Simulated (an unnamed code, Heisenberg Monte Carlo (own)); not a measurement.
# MnS: checking a spin model with pencil and paper

Task: from a short table of exchange couplings for MnS, derive the molecular field and what follows from it.

Program: the unnamed code. Level of theory: PBEsol with U = 4 eV on Mn d; plane-wave spin-polarised DFT, collinear, PAW, exchange couplings from one run's states; PAW set soft_1. Results are calculated unless marked as measured.

In doubt: warnings of the run leave room for a lower electronic state (unnamed code), so energies may not be the lowest and differences between runs may mislead; couplings from runs with rigid moments are approximate, which bears on exchange couplings and what follows from them.

## Step 1: The structure

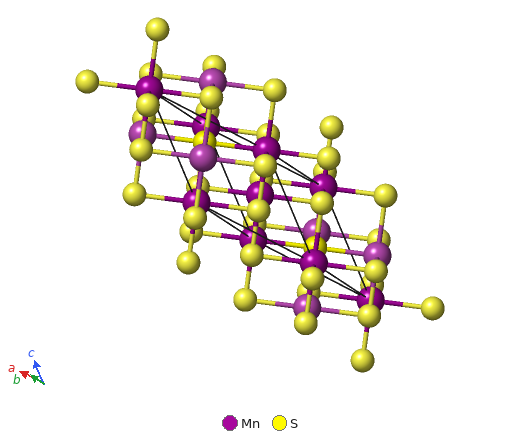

Start, viewed from a free direction; manganese purple, sulfur yellow. Some periodic images of atoms are drawn too.

## Step 2: Given

Contents of input.yaml:

```yaml
crystal:
  lattice:
    - [1.8299960137, 1.0565486912, 5.9418405555]
    - [-1.8299960137, 1.0565486912, 5.9418405555]
    - [0.0, -2.1130973823, 5.9418405555]
  atoms:
    - { symbol: Mn, position: [0.0, 0.0, 0.0], spin: 4.4 }
    - { symbol: Mn, position: [0.5, 0.5, 0.5], spin: -4.4 }
    - { symbol: S, position: [0.74999955, 0.74999955, 0.74999955] }
    - { symbol: S, position: [0.25000045, 0.25000045, 0.25000045] }
magnetization:
  spin_polarized: true
kpoints:
  mp_grid: { grid: [10, 10, 10] }
  band_path:
    path:
      - [0.0, 0.0, 0.0]
      - [0.5, 0.5, 0.5]
      - [0.812254538, 0.187745462, 0.5]
      - [0.5, -0.187745462, 0.187745462]
      - [0.5, 0.0, 0.0]
      - [0.0, 0.0, 0.0]
      - [0.343872731, -0.343872731, 0.0]
    npoints: 11
hamiltonian:
  xc: pbesol
  hubbard:
    sites: [{ species: Mn, l: d, u_eff: 4.0, starting_ns: occupation_matrices }]
    projectors: ortho-atomic
  pseudopotentials: { kind: paw, paw: { folder: soft_1 }, xc_functional: pbe }
scf:
  occupations: { method: fermi_dirac, width: 0.05 }
  lower_state_search: "off"
output:
  write_bands: true
  eigenstates:
    nscf_kmesh: { grid: [10, 10, 10] }
    top_band: c42
    exchange_couplings: { magnetic: [{ species: Mn }] }
checkpoint:
  read: ground.run
```

Launch:

```bash
> dft run input.yaml --threads 4 --pin off --max-ram 8192MiB --backend cpu --events-out ev --progress --plain --runs-dir out
```

Numbers of over 12 decimals in the logs are rounded to 6 here.

Output:

```text
[...]
k-point 1 ↑: bands = [... 17 lower, 8.5566, 8.6481, 8.9950, 9.2789, 12.8510, 12.9940, 13.0867, 13.4271, ... 6 higher]
  k-point 2 ↑: bands = [... 17 lower, 7.6684, 8.2937, 8.9893, 9.1837, 12.7404, 12.8380, 13.3281, 13.4755, ... 6 higher]
  k-point 115 ↓: bands = [... 17 lower, 8.1013, 8.1013, 9.7949, 9.7949, 12.6499, 12.8378, 12.8378, 13.5595, ... 6 higher]
Occupation matrices written to <dir>
[key lines of the parts left out:]
SCF converged after 12 iterations
Magnetization: 0.0000 μB (21.0000 up, 21.0000 down)
Free energy (F): -9507.372686 eV
Fermi energy:    10.876967 eV
```

Elapsed: 7.5 min, on 4 threads of Intel Xeon 6975P-C (Granite Rapids), shared host; peak memory 2.1 GiB; 29 min of CPU time.

This run about the antiferromagnetic state, at constrained moments, gave the couplings below. The convention is E = −Σ J_ij e_i·e_j over ordered pairs of unit vectors, so every pair counts twice and J > 0 favours parallel moments. The Mn atoms that carry the moments see the same couplings, so one of them stands for all; s is +1 for neighbours whose moment is parallel in this state and −1 for opposed ones.

| distance (Å) | neighbours z | s | J (meV) |
| --- | --- | --- | --- |
| 3.65 | 6 | -1 | -0.769 |
| 3.66 | 6 | +1 | -0.746 |
| 5.17 | 6 | -1 | -2.92 |
| 6.31 | 6 | +1 | -0.0981 |
| 6.33 | 12 | -1 | -0.132 |
| 6.34 | 6 | +1 | -0.109 |
| 7.29 | 6 | +1 | -0.274 |
| 7.32 | 6 | +1 | -0.252 |
| 8.16 | 12 | +1 | -0.094 |
| 8.18 | 12 | -1 | -0.1 |
| 8.91 | 2 | -1 | -0.0266 |
| 8.96 | 6 | -1 | -0.0244 |

Shells beyond 8.96 Å are left out: from this cut on the running sum stays, over the next shells, within 2.5 % of the sum out to 11.5 Å, so closeness to the program's value is partly built in; the exercise shows the formula.

## Step 3: The molecular field

In mean field each spin sees h = 2 J₀ m along its own direction, with J₀ = Σ z s J (the 2 comes from counting each pair twice). For classical unit spins m = coth x − 1/x with x = h/k_BT, which is x/3 for small x, so order sets in at k_BT = 2 J₀/3.

| distance (Å) | z × s × J | term (meV) | running J₀ (meV) | 2 J₀/3k_B (K) |
| --- | --- | --- | --- | --- |
| 3.65 | 6 × (-1) × (-0.769) | 4.61 | 4.61 | 35.7 |
| 3.66 | 6 × (+1) × (-0.746) | -4.48 | 0.138 | 1.07 |
| 5.17 | 6 × (-1) × (-2.92) | 17.5 | 17.7 | 137 |
| 6.31 | 6 × (+1) × (-0.0981) | -0.589 | 17.1 | 132 |
| 6.33 | 12 × (-1) × (-0.132) | 1.58 | 18.7 | 144 |
| 6.34 | 6 × (+1) × (-0.109) | -0.654 | 18.0 | 139 |
| 7.29 | 6 × (+1) × (-0.274) | -1.64 | 16.4 | 127 |
| 7.32 | 6 × (+1) × (-0.252) | -1.51 | 14.8 | 115 |
| 8.16 | 12 × (+1) × (-0.094) | -1.13 | 13.7 | 106 |
| 8.18 | 12 × (-1) × (-0.1) | 1.20 | 14.9 | 115 |
| 8.91 | 2 × (-1) × (-0.0266) | 0.0532 | 15.0 | 116 |
| 8.96 | 6 × (-1) × (-0.0244) | 0.146 | 15.1 | 117 |

With k_B = 0.08617 meV/K: T = 2 × 15.12 / (3 × 0.08617) = 117 K. The program, summing all shells, gives 119 K.

## Step 4: A check against total energies

The energy of a collinear order is −Σ z s J a spin, with the signs s of that order. Summed by program over every pair out to 11.5 Å, against the free energies of self-consistent runs at a smearing of 0.05 eV (meV a magnetic atom, above «antiferro +−»; q in fractions of the reciprocal vectors of the smallest cell):

| typed order | from the couplings | self-consistent | largest moment (μB) |
| --- | --- | --- | --- |
| antiferro q=(0,1/2,1/2) +−−+ | 0.835 | 0.742 | 4.38 |
| antiferro q=(0,0,1/2) +−+− | 14.3 | 16.8 | 4.41 |
| antiferro q=(0,1/2,1/2) +−+− | 31.4 | 42.9 | 4.44 |
| ferro ++ | 50.5 | 64.1 | 4.47 |

## Step 5: What came out

| Property | Result |
| --- | --- |
| J₀ from the table | 15.1 meV |
| mean-field temperature by hand | 117 K |
| mean-field temperature of the program | 119 K |

**Reading.** The table gives J₀ = 15.1 meV and a mean-field temperature of 117 K, 2.0 % from the program's value. Summed by distance, the neighbours at 5.17 Å support the order most, with 17.5 meV. The negative terms, 6 of 12, work against the order and lower J₀ by 10.0 meV together. The couplings miss the energies of the other orders by up to 27 %; leaving out the last 1 Å of pairs moves the sums by up to 0.353 meV. Fluctuations lower the estimate: 82.2 K by Tyablikov, 74.5 K by Monte Carlo (own code), smoothed heat-capacity peak and 81.7 K by its susceptibility peak, against 119 K in mean field.

Caveats: In sibling runs with other settings (the kind of rotation, the Hubbard U and strain; 12 of 12 at rigid moments) the mean-field temperature, where this order stays the lowest by its couplings, runs from 65.8 to 357 K. This exercise is set only for crystals whose listed pairs give the program's mean-field value within 4 %, so that agreement is no test of the method. Temperatures are for classical spins of fixed length. The cell is a computed entry of a database, at its computed volume; whether it is the phase that this substance takes at low temperature was not checked, so the results belong to this structure alone. The program's own search for lower states was off in the run that this rests on.

[Logs and program files are shortened in this print: banners, set-up blocks, solver, clock and traceback lines can be left out without a mark of their own.]

[Logs are printed without paths, hosts, clocks, repeated set-up lines and the standing remarks that a program may print on its own settings, such as how far it seeks lower states.]

[Hosts, paths, dates, database ids (printed as entryN), source tags and the programs' standing remarks are cut or masked in the printed files.]

[Where a cell is said to come from a database of computed structures, the database is the Materials Project.]
